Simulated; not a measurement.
# CH₉NOSi₂: inputs that go wrong

Aim: try 4 inputs for CH₉NOSi₂ as typed, read how each ends, and find what has to change.

Method: the settings change from run to run; program: unnamed code, Gaussian basis.

## (1) The relaxed structure

The geometry comes from an earlier relaxation with PBE0-D4 in a triple-zeta def2 set; it is a stationary point, not always the lowest conformer.

SMILES `C[SiH](N)[SiH2]O`, 14 atoms, charge 0, spin multiplicity 1.

Atoms are counted from 1 here; the program's logs count them from 0.

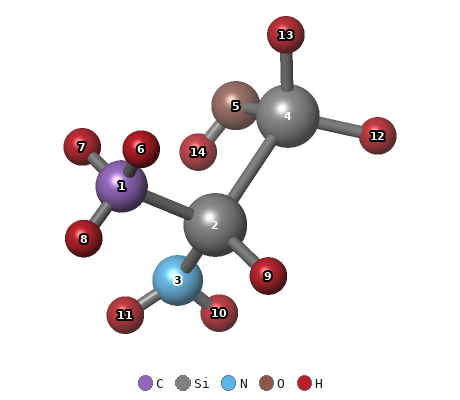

The structure; carbon purple, silicon grey, nitrogen blue, oxygen brown, hydrogen red; atoms are numbered from 1 in the order of the file.

## (2) Attempt 1

File in.yaml:

```yaml
crystal:
  periodic: [false, false, false]
  atoms:
    - {symbol: C, position_ang: [-1.404806, -0.304305, 1.299631]}
    - {symbol: Si, position_ang: [0.314366, 0.124179, 0.701995]}
    - {symbol: N, position_ang: [1.036091, -1.358477, 0.123462]}
    - {symbol: Si, position_ang: [0.283632, 1.384928, -1.281401]}
    - {symbol: O, position_ang: [0.166514, 0.220444, -2.455975]}
    - {symbol: H, position_ang: [-1.921962, 0.593295, 1.646658]}
    - {symbol: H, position_ang: [-1.998229, -0.747959, 0.496950]}
    - {symbol: H, position_ang: [-1.367954, -1.010910, 2.133444]}
    - {symbol: H, position_ang: [1.064297, 0.770125, 1.824827]}
    - {symbol: H, position_ang: [2.017191, -1.348249, -0.116214]}
    - {symbol: H, position_ang: [0.826655, -2.209480, 0.625585]}
    - {symbol: H, position_ang: [1.513589, 2.207234, -1.478398]}
    - {symbol: H, position_ang: [-0.878325, 2.309825, -1.392456]}
    - {symbol: H, position_ang: [0.336043, -0.659851, -2.099310]}
basis:
  gaussian: {orbitals: aug-pcseg-2}
magnetization: {spin_polarized: true, initial_magnetization: 2}
hamiltonian: {xc: {name: wB97X}}
accuracy: high
scf: {lower_state_search: off}
output: {forces: true}
```

Launch:

```sh
$ dft run in.yaml --threads 4 --pin off --events-out ev --progress --plain --max-ram 10444MiB
```

The program printed:

```text
Functional definition: wB97X
  name "wB97X"
  cite "Chai & Head-Gordon, J. Chem. Phys. 128, 084106 (2008) doi:10.1063/1.2834918"
  cite "Becke, J. Chem. Phys. 107, 8554 (1997) doi:10.1063/1.475007"
  parameter omega = 0.3/bohr
  parameter cx = 0.157706
  parameter cx1 = 0.726479
  parameter cx2 = 1.04760
  parameter cx3 = -5.70635
  parameter cx4 = 13.2794
  parameter css1 = -4.33879
  parameter css2 = 18.2308
  parameter css3 = -31.7430
  parameter css4 = 17.2901
  parameter cos1 = 2.37031
  parameter cos2 = -11.3995
  parameter cos3 = 6.58405
  parameter cos4 = -3.78132
  # The coefficients of nought are those of the uniform gas.
  exchange = spin_sum(e_x_unif_sr(omega)*poly(b97_u_x, 1 - cx, cx1, cx2, cx3, cx4)) + cx*exact_x_sr(omega)
      + exact_x_lr(omega)
  correlation = spin_sum(e_c_pw_same_spin*poly(b97_u_same, 1, css1, css2, css3, css4))
      + integral(e_c_pw_opposite_spin*poly(b97_u_opposite, 1, cos1, cos2, cos3, cos4))
these checks for a lower state are left out or cut short: stability, starts, cluster_reference, orbital_swaps, neighbouring_geometries, increment
6774 factors; integrals over basis functions are off by at most 3.6e-9 eV
Error: with its integrals the run needs 11.28 GiB of memory, and 10.19 GiB are given
refused for memory
```

It took 30 s on 4 threads of Intel Xeon Platinum 8488C, shared host; peak memory 5.5 GiB.

**Diagnosis.** The program refused the input before any cycle. The line that matters: «with its integrals the run needs 11.28 GiB of memory, and 10.19 GiB are given» The run needs more memory than it was given. It asks for 11.28 GiB, and 10.19 GiB are there. Remedy: raise the memory limit. The input also asks for charge 0 and multiplicity 3, not those of the species named; set them back first.

## (3) Attempt 2

File in.yaml:

```yaml
crystal:
  periodic: [false, false, false]
  atoms:
    - {symbol: C, position_ang: [-1.404806, -0.304305, 1.299631]}
    - {symbol: Si, position_ang: [0.314366, 0.124179, 0.701995]}
    - {symbol: N, position_ang: [1.036091, -1.358477, 0.123462]}
    - {symbol: Si, position_ang: [0.283632, 1.384928, -1.281401]}
    - {symbol: O, position_ang: [0.166514, 0.220444, -2.455975]}
    - {symbol: H, position_ang: [-1.921962, 0.593295, 1.646658]}
    - {symbol: H, position_ang: [-1.998229, -0.747959, 0.496950]}
    - {symbol: H, position_ang: [-1.367954, -1.010910, 2.133444]}
    - {symbol: H, position_ang: [1.064297, 0.770125, 1.824827]}
    - {symbol: H, position_ang: [2.017191, -1.348249, -0.116214]}
    - {symbol: H, position_ang: [0.826655, -2.209480, 0.625585]}
    - {symbol: H, position_ang: [1.513589, 2.207234, -1.478398]}
    - {symbol: H, position_ang: [-0.878325, 2.309825, -1.392456]}
    - {symbol: H, position_ang: [0.336043, -0.659851, -2.099310]}
basis:
  gaussian: {orbitals: x2c-TZVPPall, final_grid: {core_spheres: 5, valence_spheres: 4, degree: 11}}
hamiltonian: {xc: {name: HF}}
correlation: {method: mp2, frozen_orbitals: {C: 0}}
scf: {lower_state_search: off}
```

Same command.

The program printed:

```text
Functional definition: HF
  name "HF"
  cite "Fock, Z. Phys. 61, 126 (1930) doi:10.1007/BF01340294"
  parent pbe
  exchange = exact_x
  correlation = 0
these checks for a lower state are left out or cut short: stability, starts, cluster_reference, orbital_swaps, neighbouring_geometries, increment
Error: "frozen_orbitals" has no count for Si
```

Wall time 0.05 s (4 threads of Intel Xeon Platinum 8488C, shared host).

What is wrong: The program refused the input. Frozen orbitals are typed for one element alone, and the program wants a count for each. To mend it, leave frozen_orbitals out, or give every element a count that its core really has.

## (4) Attempt 3

File in.yaml:

```yaml
crystal:
  periodic: [false, false, false]
  atoms:
    - {symbol: C, position_ang: [-1.404806, -0.304305, 1.299631]}
    - {symbol: Si, position_ang: [0.314366, 0.124179, 0.701995]}
    - {symbol: N, position_ang: [1.036091, -1.358477, 0.123462]}
    - {symbol: Si, position_ang: [0.283632, 1.384928, -1.281401]}
    - {symbol: O, position_ang: [0.166514, 0.220444, -2.455975]}
    - {symbol: H, position_ang: [-1.921962, 0.593295, 1.646658]}
    - {symbol: H, position_ang: [-1.998229, -0.747959, 0.496950]}
    - {symbol: H, position_ang: [-1.367954, -1.010910, 2.133444]}
    - {symbol: H, position_ang: [1.064297, 0.770125, 1.824827]}
    - {symbol: H, position_ang: [2.017191, -1.348249, -0.116214]}
    - {symbol: H, position_ang: [0.826655, -2.209480, 0.625585]}
    - {symbol: H, position_ang: [1.513589, 2.207234, -1.478398]}
    - {symbol: H, position_ang: [-0.878325, 2.309825, -1.392456]}
    - {symbol: H, position_ang: [0.336043, -0.659851, -2.099310]}
basis:
  gaussian: {orbitals: aug-pcseg-2, final_grid: {core_spheres: 1, valence_spheres: 1, degree: 5}}
hamiltonian: {xc: {name: r2SCAN}}
scf: {lower_state_search: light}
```

Same command.

The program printed (excerpt; [...] marks lines left out):

```text
Functional definition: r2SCAN
  name "r2SCAN"
  cite "Furness, Kaplan, Ning, Perdew & Sun, J. Phys. Chem. Lett. 11, 8208 (2020) doi:10.1021/acs.jpclett.0c02405"
  cite "Furness, Kaplan, Ning, Perdew & Sun, J. Phys. Chem. Lett. 11, 9248 (2020) doi:10.1021/acs.jpclett.0c03077"
  parent r2scan
[...]
1804 factors; their error is unknown
[...]
a density is far from that of the atoms, so the factors are made again for it
3362 factors; integrals over basis functions are off by at most 8.4e-4 eV
[...]
mean field -20445.32137002 eV, -751.3517020118 hartree, gradient 1.8e-5 eV, S^2 0.000000; 0 other end points of the search recorded, 0 dependent functions left out
reference -20445.32137327 eV, -751.3517021311 hartree; 29, 29 occupied and 416, 416 virtual orbitals, 3362 factors
Total energy: -20445.32137327 eV, -751.3517021311 hartree
```

Wall time 35 s (4 threads of Intel Xeon Platinum 8488C, shared host); peak memory 3.6 GiB.

Diagnosis: The run converged, but a converged run isn't a right one. The integration grid is far too coarse. Its energy carries the error of the grid. To mend it, drop final_grid and take the default grid.

## (5) Attempt 4

File in.yaml:

```yaml
crystal:
  periodic: [false, false, false]
  atoms:
    - {symbol: C, position_ang: [-1.306823, -0.324676, 1.357981]}
    - {symbol: Si, position_ang: [0.482722, 0.130360, 0.624050]}
    - {symbol: N, position_ang: [1.021458, -1.430508, 0.067872]}
    - {symbol: Si, position_ang: [0.313027, 1.588944, -1.283061]}
    - {symbol: O, position_ang: [0.337104, 0.259254, -2.444054]}
    - {symbol: H, position_ang: [-1.970137, 0.672655, 1.618851]}
    - {symbol: H, position_ang: [-2.243926, -0.846110, 0.318616]}
    - {symbol: H, position_ang: [-1.387702, -0.934359, 2.018688]}
    - {symbol: H, position_ang: [1.017471, 0.848002, 1.837318]}
    - {symbol: H, position_ang: [2.043939, -1.407780, -0.034934]}
    - {symbol: H, position_ang: [0.853042, -2.238975, 0.613387]}
    - {symbol: H, position_ang: [1.454336, 2.169198, -1.460270]}
    - {symbol: H, position_ang: [-0.900295, 2.255624, -1.525657]}
    - {symbol: H, position_ang: [0.563322, -0.747994, -2.435515]}
basis:
  gaussian: {orbitals: cc-pVTZ-DK}
magnetization: {spin_polarized: true, initial_magnetization: 2}
hamiltonian: {xc: {name: wB97X}}
relax: {f_tol: 0.0001, max_steps: 2}
```

The command is unchanged.

The program printed:

```text
Functional definition: wB97X
  name "wB97X"
  cite "Chai & Head-Gordon, J. Chem. Phys. 128, 084106 (2008) doi:10.1063/1.2834918"
  cite "Becke, J. Chem. Phys. 107, 8554 (1997) doi:10.1063/1.475007"
  parameter omega = 0.3/bohr
  parameter cx = 0.157706
  parameter cx1 = 0.726479
  parameter cx2 = 1.04760
  parameter cx3 = -5.70635
  parameter cx4 = 13.2794
  parameter css1 = -4.33879
  parameter css2 = 18.2308
  parameter css3 = -31.7430
  parameter css4 = 17.2901
  parameter cos1 = 2.37031
  parameter cos2 = -11.3995
  parameter cos3 = 6.58405
  parameter cos4 = -3.78132
  # The coefficients of nought are those of the uniform gas.
  exchange = spin_sum(e_x_unif_sr(omega)*poly(b97_u_x, 1 - cx, cx1, cx2, cx3, cx4)) + cx*exact_x_sr(omega)
      + exact_x_lr(omega)
  correlation = spin_sum(e_c_pw_same_spin*poly(b97_u_same, 1, css1, css2, css3, css4))
      + integral(e_c_pw_opposite_spin*poly(b97_u_opposite, 1, cos1, cos2, cos3, cos4))
1620 factors; their error is unknown
420 factors; integrals over basis functions are off by at most 7.6e-7 eV
mean field evaluation 1: about -20495.2622 eV, gradient 5.2e1 eV
mean field evaluation 2: about -20489.7972 eV, gradient 6.5e1 eV
mean field evaluation 4: about -20505.9350 eV, gradient 3.9e0 eV
mean field evaluation 8: about -20506.0929 eV, gradient 3.7e-1 eV
mean field evaluation 16: about -20506.1130 eV, gradient 1.1e-2 eV
mean field evaluation 32: about -20506.0143 eV, gradient 1.7e0 eV
mean field -20506.11305350 eV, -753.5857551733 hartree, gradient 3.8e-5 eV, S^2 2.007242; 2 other end points of the search recorded, 0 dependent functions left out
the calculation of the forces begins
reference -20506.11301780 eV, -753.5857538616 hartree; 30, 28 occupied and 254, 256 virtual orbitals, 1620 factors
relax step   1: F+E_penalty+E_count = -20506.11305350 eV  Δ(F+E_penalty+E_count) = +0.000e0 eV  max|allowed force component| = 1.192e1 eV/Å  Δτ_max = 0.0000 Å  (84 SCF iters, accepted)
these checks for a lower state are left out or cut short: starts, cluster_reference, orbital_swaps, neighbouring_geometries, increment
1620 factors; their error is unknown
420 factors; integrals over basis functions are off by at most 6.8e-7 eV
mean field -20509.62119999 eV, -753.7146771791 hartree, gradient 3.3e-5 eV, S^2 2.005627; 0 other end points of the search recorded, 0 dependent functions left out
the calculation of the forces begins
reference -20509.62116496 eV, -753.7146758919 hartree; 30, 28 occupied and 254, 256 virtual orbitals, 1620 factors
relax step   2: F+E_penalty+E_count = -20509.62119999 eV  Δ(F+E_penalty+E_count) = -3.508e0 eV  max|allowed force component| = 2.715e0 eV/Å  Δτ_max = 0.1948 Å  (56 SCF iters, accepted)
Error: geometry relaxation did not converge after 2 steps: max|allowed force component| = 2.72e0 eV/Å (threshold 1.0e-4). Raise `relax.max_steps` over both its present limit and 2, loosen `relax.f_tol`, or start from a geometry closer to equilibrium. Where this run's directory can be resumed (`checkpoint.write`), a resume goes on for up to `relax.max_steps` more
```

Run time: 36 s. Hardware: 4 threads of Intel Xeon Platinum 8488C, shared host; peak memory 1.6 GiB.

**Diagnosis.** The run did not converge. The relaxation is allowed too few steps for its threshold. The start was also shaken off the relaxed geometry, so there is far to go. It also asks for charge 0 and multiplicity 3, another species or state than the molecule above. To mend it, raise relax.max_steps, and set charge and spin to those of the species named.

## (6) Summary

```csv
attempt,level,ended,cause,time
1,wB97X/aug-pcseg-2,refused,the run needs more memory than it was given,30 s
2,MP2/x2c-TZVPPall,refused,"frozen orbitals are typed for one element alone, and the program wants a count for each",0.05 s
3,r2SCAN/aug-pcseg-2,converged,the integration grid is far too coarse,35 s
4,wB97X/cc-pVTZ-DK,not converged,the relaxation is allowed too few steps for its threshold,36 s
```

In words: 2 refused, 1 converged, 1 not converged. The dangerous case is the input that converges on a wrong geometry, charge, spin, basis or grid: often only a look at the input shows it.
